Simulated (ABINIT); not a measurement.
# How the atoms of CaSi₂ vibrate

CaSi₂ in the trigonal space group R3̄m. The arrows show how the atoms move in two of the vibrations at the zone centre; half a period later all arrows turn round. Modes computed with LDA in ABINIT (a plane-wave cutoff of 816 eV and 9 × 9 × 9 k-points), at the computed lattice constants.

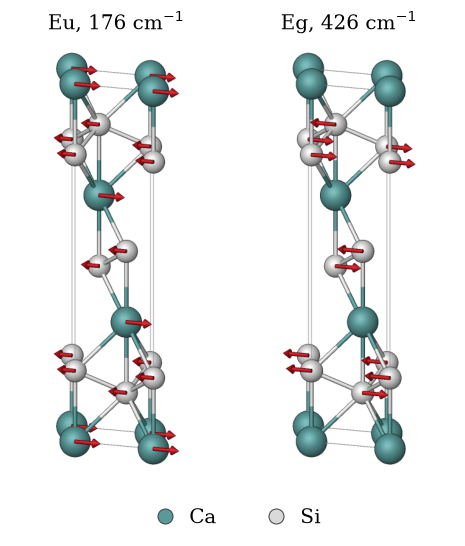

The Eu mode at 176 cm⁻¹ is twofold, so the motion can also point elsewhere; in it Ca has 58 % of the kinetic energy. The Eg mode at 426 cm⁻¹ is twofold, so the motion can also point elsewhere; in it the Ca atom stays at rest and the Si atoms move.

Wall times in the study that this comes from, which may hold more runs than are used here (ABINIT, LDA, CaSi2, 3 atoms, k-mesh 9×9×9, cutoff 30 Ha), on shared hosts:

| run | hardware | wall time |
| --- | --- | --- |
| single point | 16 MPI ranks of Arm Neoverse V2 | 23 s |
| zone-centre linear response | 16 MPI ranks of Arm Neoverse V2 | 82 s |
| zone-centre analysis | 1 thread of Arm Neoverse V2 | 0.5 s |

Each time is that of one step. Some steps read the files of earlier runs, which need not all be listed here.
